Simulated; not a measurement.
# C2H3ClSi: geometry relaxation (part 1 of 2)

System: C2H3ClSi.
Method: RKS PBE-D4/def2-SVP.

Figures and captions count atoms from 1; the log counts them from 0 in places.

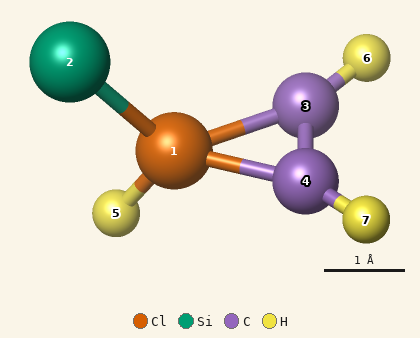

Figure 1. The structure as given in the input (ball-and-stick view, seen at a tilt; atoms are numbered from 1 in the order of the input). Bond lengths as drawn: Cl–H 1.33 Å, Cl–Si 2.05 Å, C–C 1.34 Å, C–Cl 1.79 Å and C–H 1.08 Å.

### Input
```yaml
crystal:
  periodic: [false, false, false]
  atoms:
    - {symbol: Cl, position_ang: [-0.707202, -0.039462, -0.509209]}
    - {symbol: Si, position_ang: [-1.896371, -1.706970, -0.476694]}
    - {symbol: C, position_ang: [0.293168, 0.445452, 0.890516]}
    - {symbol: C, position_ang: [1.029379, -0.098654, -0.089816]}
    - {symbol: H, position_ang: [-1.245970, 0.806092, -1.383089]}
    - {symbol: H, position_ang: [0.505114, 0.833172, 1.879735]}
    - {symbol: H, position_ang: [2.079945, -0.330732, -0.217299]}
basis:
  gaussian: {orbitals: def2-SVP}
hamiltonian: {xc: pbe, dispersion: d4}
relax: {f_tol: 0.03, max_steps: 250}
```

Hardware: 2 threads of AMD EPYC, 23 GiB of memory available, shared host.

Command:
```bash
dft run in.yaml --threads 2 --pin off --events-out ev --progress --plain --max-ram 4352MiB
```

### Output
```
Functional definition: PBE
  name "PBE"
  cite "Perdew, Burke & Ernzerhof, Phys. Rev. Lett. 77, 3865 (1996) doi:10.1103/PhysRevLett.77.3865"
  parent pbe
  parameter kappa = 0.804
  parameter beta = 0.06672455060314922
  exchange = pbe_x(kappa = kappa, mu = beta*pi^2/3)
  correlation = pbe_c(beta = beta)
881 factors; their error is unknown
mean field evaluation 1: about -22450.8256 eV, gradient 1.0e2 eV
mean field evaluation 2: about -22011.7446 eV, gradient 2.7e2 eV
mean field evaluation 4: about -22488.8480 eV, gradient 1.2e1 eV
mean field evaluation 8: about -22489.3628 eV, gradient 4.3e0 eV
mean field evaluation 16: about -22489.3582 eV, gradient 7.7e-2 eV
mean field evaluation 32: about -22488.8142 eV, gradient 5.7e0 eV
mean field -22489.35823997 eV, -826.4686714844 hartree, gradient 4.4e-5 eV, S^2 0.000000; 4 other end points of the search recorded, 0 dependent functions left out
the calculation of the forces begins
reference -22489.35827128 eV, -826.4686726351 hartree; 23, 23 occupied and 56, 56 virtual orbitals, 881 factors
relax step   1: F+E_penalty+E_count = -22489.54911230 eV  Δ(F+E_penalty+E_count) = +0.000e0 eV  max|allowed force component| = 5.879e0 eV/Å  Δτ_max = 0.0000 Å  (128 SCF iters, accepted)
these checks for a lower state are left out or cut short: starts, cluster_reference, orbital_swaps, neighbouring_geometries, increment
881 factors; their error is unknown
mean field -22490.87111058 eV, -826.5242684540 hartree, gradient 1.0e-5 eV, S^2 0.000000; 0 other end points of the search recorded, 0 dependent functions left out
[... from here on the field's lines of each further geometry are left out, up to the last ...]
relax step   2: F+E_penalty+E_count = -22491.05367475 eV  Δ(F+E_penalty+E_count) = -1.505e0 eV  max|allowed force component| = 3.740e0 eV/Å  Δτ_max = 0.1948 Å  (40 SCF iters, accepted)
relax step   3: F+E_penalty+E_count = -22492.60394061 eV  Δ(F+E_penalty+E_count) = -1.550e0 eV  max|allowed force component| = 2.936e0 eV/Å  Δτ_max = 0.1951 Å  (40 SCF iters, accepted)
relax step   4: F+E_penalty+E_count = -22493.83514465 eV  Δ(F+E_penalty+E_count) = -1.231e0 eV  max|allowed force component| = 1.920e0 eV/Å  Δτ_max = 0.1954 Å  (41 SCF iters, accepted)
relax step   5: F+E_penalty+E_count = -22495.19056387 eV  Δ(F+E_penalty+E_count) = -1.355e0 eV  max|allowed force component| = 3.265e0 eV/Å  Δτ_max = 0.2000 Å  (98 SCF iters, accepted)
relax step   6: F+E_penalty+E_count = -22495.98483587 eV  Δ(F+E_penalty+E_count) = -7.943e-1 eV  max|allowed force component| = 4.182e0 eV/Å  Δτ_max = 0.1954 Å  (43 SCF iters, accepted)
relax step   7: F+E_penalty+E_count = -22496.31138079 eV  Δ(F+E_penalty+E_count) = -3.265e-1 eV  max|allowed force component| = 2.119e0 eV/Å  Δτ_max = 0.2000 Å  (35 SCF iters, accepted)
relax step   8: F+E_penalty+E_count = -22496.59747025 eV  Δ(F+E_penalty+E_count) = -2.861e-1 eV  max|allowed force component| = 1.038e0 eV/Å  Δτ_max = 0.1937 Å  (35 SCF iters, accepted)
relax step   9: F+E_penalty+E_count = -22497.01050056 eV  Δ(F+E_penalty+E_count) = -4.130e-1 eV  max|allowed force component| = 1.386e0 eV/Å  Δτ_max = 0.1974 Å  (31 SCF iters, accepted)
relax step  10: F+E_penalty+E_count = -22497.45155220 eV  Δ(F+E_penalty+E_count) = -4.411e-1 eV  max|allowed force component| = 2.144e0 eV/Å  Δτ_max = 0.1933 Å  (35 SCF iters, accepted)
relax step  11: F+E_penalty+E_count = -22497.87826861 eV  Δ(F+E_penalty+E_count) = -4.267e-1 eV  max|allowed force component| = 2.151e0 eV/Å  Δτ_max = 0.1961 Å  (34 SCF iters, accepted)
relax step  12: F+E_penalty+E_count = -22498.60615901 eV  Δ(F+E_penalty+E_count) = -7.279e-1 eV  max|allowed force component| = 1.681e0 eV/Å  Δτ_max = 0.1949 Å  (34 SCF iters, accepted)
relax step  13: F+E_penalty+E_count = -22499.41627106 eV  Δ(F+E_penalty+E_count) = -8.101e-1 eV  max|allowed force component| = 1.568e0 eV/Å  Δτ_max = 0.1971 Å  (34 SCF iters, accepted)
relax step  14: F+E_penalty+E_count = -22499.98664552 eV  Δ(F+E_penalty+E_count) = -5.704e-1 eV  max|allowed force component| = 8.444e-1 eV/Å  Δτ_max = 0.1904 Å  (33 SCF iters, accepted)
relax step  15: F+E_penalty+E_count = -22500.17462241 eV  Δ(F+E_penalty+E_count) = -1.880e-1 eV  max|allowed force component| = 2.158e-1 eV/Å  Δτ_max = 0.2000 Å  (27 SCF iters, accepted)
relax step  16: F+E_penalty+E_count = -22500.21054556 eV  Δ(F+E_penalty+E_count) = -3.592e-2 eV  max|allowed force component| = 1.743e-1 eV/Å  Δτ_max = 0.1942 Å  (28 SCF iters, accepted)
relax step  17: F+E_penalty+E_count = -22500.21872383 eV  Δ(F+E_penalty+E_count) = -8.178e-3 eV  max|allowed force component| = 5.985e-2 eV/Å  Δτ_max = 0.0593 Å  (29 SCF iters, accepted)
relax step  18: F+E_penalty+E_count = -22500.21981876 eV  Δ(F+E_penalty+E_count) = -1.095e-3 eV  max|allowed force component| = 1.266e-2 eV/Å  Δτ_max = 0.0497 Å  (29 SCF iters, accepted)
relax step  19: F+E_penalty+E_count = -22500.22087343 eV  Δ(F+E_penalty+E_count) = -1.055e-3 eV  max|allowed force component| = 7.009e-2 eV/Å  Δτ_max = 0.1220 Å  (29 SCF iters, accepted)
relax step  20: F+E_penalty+E_count = -22500.22113538 eV  Δ(F+E_penalty+E_count) = -2.620e-4 eV  max|allowed force component| = 3.385e-2 eV/Å  Δτ_max = 0.0193 Å  (29 SCF iters, accepted)
relax step  21: F+E_penalty+E_count = -22500.22171324 eV  Δ(F+E_penalty+E_count) = -5.779e-4 eV  max|allowed force component| = 6.132e-2 eV/Å  Δτ_max = 0.0761 Å  (28 SCF iters, accepted)
relax step  22: F+E_penalty+E_count = -22500.22058575 eV  Δ(F+E_penalty+E_count) = +1.127e-3 eV  max|allowed force component| = 2.168e-1 eV/Å  Δτ_max = 0.1960 Å  (29 SCF iters, rejected (line search))
relax step  23: F+E_penalty+E_count = -22500.22161169 eV  Δ(F+E_penalty+E_count) = +1.015e-4 eV  max|allowed force component| = 8.848e-2 eV/Å  Δτ_max = 0.0020 Å  (23 SCF iters, rejected (line search))
relax step  24: F+E_penalty+E_count = -22500.22179974 eV  Δ(F+E_penalty+E_count) = -8.651e-5 eV  max|allowed force component| = 4.445e-2 eV/Å  Δτ_max = 0.0010 Å  (19 SCF iters, accepted)
relax step  25: F+E_penalty+E_count = -22500.22187122 eV  Δ(F+E_penalty+E_count) = -7.147e-5 eV  max|allowed force component| = 3.912e-2 eV/Å  Δτ_max = 0.0043 Å  (22 SCF iters, accepted)
relax step  26: F+E_penalty+E_count = -22500.22249290 eV  Δ(F+E_penalty+E_count) = -6.217e-4 eV  max|allowed force component| = 1.030e-1 eV/Å  Δτ_max = 0.1427 Å  (28 SCF iters, accepted)
relax step  27: F+E_penalty+E_count = -22500.22243652 eV  Δ(F+E_penalty+E_count) = +5.638e-5 eV  max|allowed force component| = 1.156e-1 eV/Å  Δτ_max = 0.0291 Å  (29 SCF iters, rejected (line search))
relax step  28: F+E_penalty+E_count = -22500.22317367 eV  Δ(F+E_penalty+E_count) = -6.808e-4 eV  max|allowed force component| = 1.655e-2 eV/Å  Δτ_max = 0.0142 Å  (29 SCF iters, accepted)
relax step  29: F+E_penalty+E_count = -22500.22351790 eV  Δ(F+E_penalty+E_count) = -3.442e-4 eV  max|allowed force component| = 4.299e-2 eV/Å  Δτ_max = 0.0455 Å  (28 SCF iters, accepted)
relax step  30: F+E_penalty+E_count = -22500.22381297 eV  Δ(F+E_penalty+E_count) = -2.951e-4 eV  max|allowed force component| = 1.041e-1 eV/Å  Δτ_max = 0.0905 Å  (28 SCF iters, accepted)
relax step  31: F+E_penalty+E_count = -22500.22427616 eV  Δ(F+E_penalty+E_count) = -4.632e-4 eV  max|allowed force component| = 6.055e-2 eV/Å  Δτ_max = 0.0127 Å  (29 SCF iters, accepted)
relax step  32: F+E_penalty+E_count = -22500.22496805 eV  Δ(F+E_penalty+E_count) = -6.919e-4 eV  max|allowed force component| = 4.245e-3 eV/Å  Δτ_max = 0.0383 Å  (28 SCF iters, accepted)
relax step  33: F+E_penalty+E_count = -22500.22387499 eV  Δ(F+E_penalty+E_count) = +1.093e-3 eV  max|allowed force component| = 2.330e-1 eV/Å  Δτ_max = 0.1564 Å  (32 SCF iters, rejected (line search))
relax step  34: F+E_penalty+E_count = -22500.22590498 eV  Δ(F+E_penalty+E_count) = -9.369e-4 eV  max|allowed force component| = 5.128e-2 eV/Å  Δτ_max = 0.0763 Å  (27 SCF iters, accepted)
relax step  35: F+E_penalty+E_count = -22500.22644681 eV  Δ(F+E_penalty+E_count) = -5.418e-4 eV  max|allowed force component| = 1.708e-1 eV/Å  Δτ_max = 0.0982 Å  (28 SCF iters, accepted)
relax step  36: F+E_penalty+E_count = -22500.22781642 eV  Δ(F+E_penalty+E_count) = -1.370e-3 eV  max|allowed force component| = 8.596e-2 eV/Å  Δτ_max = 0.0380 Å  (28 SCF iters, accepted)
relax step  37: F+E_penalty+E_count = -22500.22996288 eV  Δ(F+E_penalty+E_count) = -2.146e-3 eV  max|allowed force component| = 4.480e-2 eV/Å  Δτ_max = 0.1252 Å  (27 SCF iters, accepted)
relax step  38: F+E_penalty+E_count = -22500.22990981 eV  Δ(F+E_penalty+E_count) = +5.307e-5 eV  max|allowed force component| = 2.844e-1 eV/Å  Δτ_max = 0.1960 Å  (28 SCF iters, rejected (line search))
relax step  39: F+E_penalty+E_count = -22500.22280211 eV  Δ(F+E_penalty+E_count) = +7.161e-3 eV  max|allowed force component| = 7.798e-1 eV/Å  Δτ_max = 0.0553 Å  (29 SCF iters, rejected (line search))
the calculation of the forces begins
reference -22500.11800705 eV, -826.8640856312 hartree; 23, 23 occupied and 56, 56 virtual orbitals, 881 factors
relax step  40: F+E_penalty+E_count = -22500.23064437 eV  Δ(F+E_penalty+E_count) = -6.815e-4 eV  max|allowed force component| = 2.716e-2 eV/Å  Δτ_max = 0.0264 Å  (29 SCF iters, accepted)
881 factors; their error is unknown
mean field evaluation 352: about -22499.9918 eV, gradient 7.2e0 eV
```

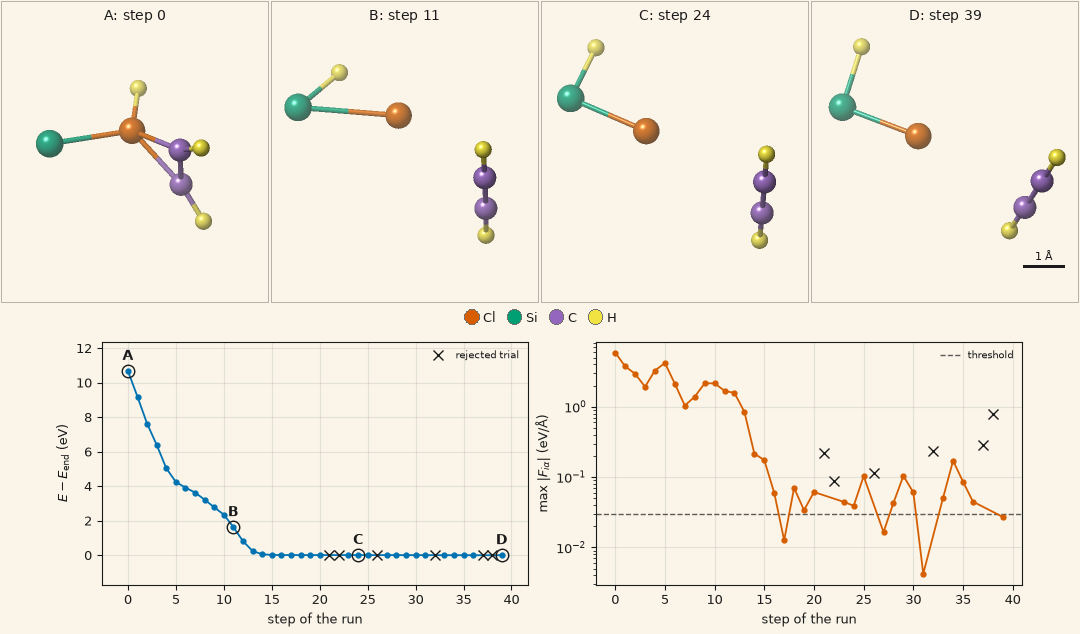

Figure 2. Frames of the relaxation (ball-and-stick view, seen at a tilt) above the curves, on which the letters mark them (the first geometry is step 0 here and step 1 in the log).

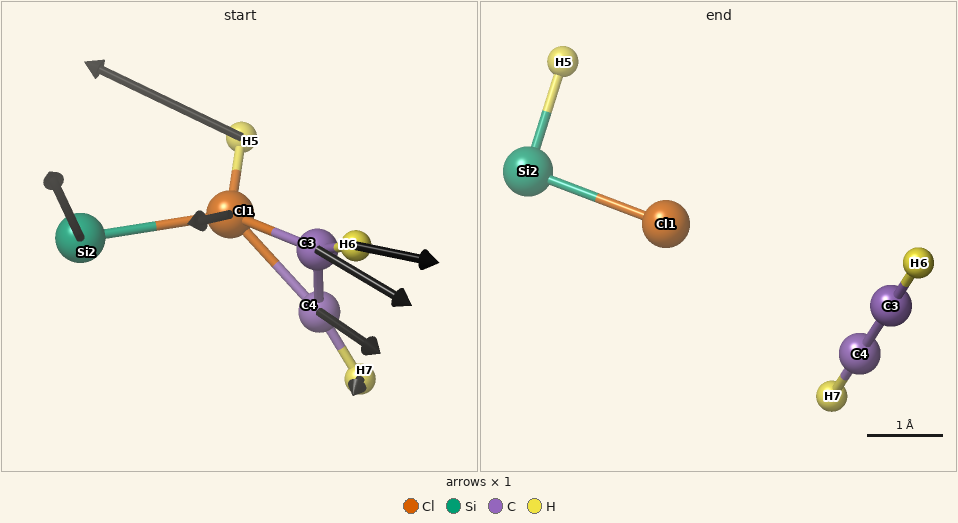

Figure 3. Before (left) and after (right) the relaxation, at one scale (ball-and-stick view, seen at a tilt). The black arrows give the displacements, at true length. Over 39 geometry steps the energy falls by 10.682 eV. Largest force component: 5.9 eV/Å at the start, 0.027 eV/Å at the end. The line search rejected the trial steps at points 21, 22, 26, 32, 37, 38 (counted from 0) and went back. H5 moves most after the best rigid fit: 2.40 Å. Largest moves by element: H 2.40 Å, Si 1.70 Å, C 1.64 Å, Cl 0.76 Å. Among the contacts that change: Cl1–C3 1.787 → 4.041 Å, Cl1–C4 1.787 → 3.473 Å, Cl1–H5 1.330 → 2.726 Å, Si2–H5 2.750 → 1.555 Å. New bonds form: Si2–H5 (2.75 → 1.56 Å). Bonds break: Cl1–C3 (1.79 → 4.04 Å), Cl1–C4 (1.79 → 3.47 Å), Cl1–H5 (1.33 → 2.73 Å). Among the angles that change: C4–C3–H6 134.8° → 179.7°. (Atoms are counted from 1 in the order of the input.)

```
mean field -22500.11797008 eV, -826.8640842728 hartree, gradient 8.0e-6 eV, S^2 0.000000; 1 other end points of the search recorded, 0 dependent functions left out
the calculation of the forces begins
reference -22500.11800705 eV, -826.8640856312 hartree; 23, 23 occupied and 56, 56 virtual orbitals, 881 factors
Total energy: -22500.23068133 eV, -826.8682263347 hartree
Atom 0 at    -0.967916    -0.548002    -1.005695 Å, force    -0.006419    -0.003635    -0.006637 eV/Å
Atom 1 at    -2.652191    -1.426381    -1.922124 Å, force     0.012816     0.016376     0.002592 eV/Å
Atom 2 at     1.641825     0.831663     1.753394 Å, force    -0.003550    -0.009242    -0.017028 eV/Å
Atom 3 at     1.927638     0.159851     0.776138 Å, force     0.017709    -0.016227    -0.014440 eV/Å
Atom 4 at    -3.451403    -0.097053    -2.034774 Å, force    -0.006151    -0.011166     0.000350 eV/Å
Atom 5 at     1.382770     1.426797     2.618078 Å, force     0.003538     0.007025     0.008004 eV/Å
Atom 6 at     2.177340    -0.437978    -0.090874 Å, force    -0.017942     0.016870     0.027159 eV/Å
Dipole moment:    -0.166928    -0.022875    -0.075603 e Å
```

### Trajectory as extended XYZ (Å, eV, eV/Å), 29 of the 40 frames kept, from step=1 to step=40
```
7
Properties=species:S:1:pos:R:3:forces:R:3 step=1 energy=-22489.54911
Cl   -0.7072   -0.0395   -0.5092   -5.8792  -1.4476  -3.6116
Si   -1.8964   -1.7070   -0.4767   -1.5485  -0.6856  -0.7824
C     0.2932    0.4455    0.8905    3.5268   1.3861   2.3718
C     1.0294   -0.0987   -0.0898    3.9221   1.0939   1.8456
H    -1.2460    0.8061   -1.3831   -1.1805   0.0036  -0.8885
H     0.5051    0.8332    1.8797    0.1568   0.1373   1.0957
H     2.0799   -0.3307   -0.2173    1.0025  -0.4877  -0.0305
7
Properties=species:S:1:pos:R:3:forces:R:3 step=2 energy=-22491.05367
Cl   -0.7321   -0.0727   -0.5095   -3.7398  -0.3367  -2.6216
Si   -2.0543   -1.7160   -0.5903   -1.1615  -0.4275  -0.6350
C     0.3719    0.5076    0.9122    3.2155   0.6178   1.7411
C     1.1057   -0.0347   -0.0650    2.9501   0.8139   2.0945
H    -1.3599    0.7157   -1.4184   -1.5602  -0.5175  -0.8844
H     0.5670    0.8431    1.9431   -0.0101   0.0418   0.3632
H     2.1598   -0.3341   -0.1779    0.3060  -0.1919  -0.0577
7
Properties=species:S:1:pos:R:3:forces:R:3 step=4 energy=-22493.83515
Cl   -0.8261   -0.0094   -0.6151   -1.2395   1.5019  -1.7644
Si   -2.2475   -1.7472   -0.7181   -0.7865  -0.5243  -0.2997
C     0.5959    0.5549    1.0117    1.9199  -0.1948   0.8246
C     1.2957    0.0377    0.0799    1.3379   0.2353   1.5995
H    -1.6847    0.5785   -1.5862   -0.5477  -1.0735   0.1845
H     0.6289    0.8631    2.0707   -0.4336   0.0954  -0.1503
H     2.2957   -0.3687   -0.1487   -0.2504  -0.0400  -0.3942
7
Properties=species:S:1:pos:R:3:forces:R:3 step=5 energy=-22495.19056
Cl   -0.8791    0.1244   -0.7293   -1.2851   1.6412  -2.2335
Si   -2.2736   -1.7865   -0.7159   -0.7189  -0.7057  -0.1061
C     0.7508    0.5255    1.1348    3.1569  -1.1778  -0.7207
C     1.4429    0.0140    0.2132   -0.1381   1.1318   3.2654
H    -1.8304    0.5273   -1.6672    0.2291  -0.9146   0.7781
H     0.5190    0.9208    2.1340   -0.4972  -0.0621  -0.6108
H     2.3285   -0.4166   -0.2755   -0.7467   0.0872  -0.3722
```

Cost: the run behind this (7 atoms in its input) took 35 s on 2 threads of AMD EPYC 7B13. The machine was shared, and the program was a development build.
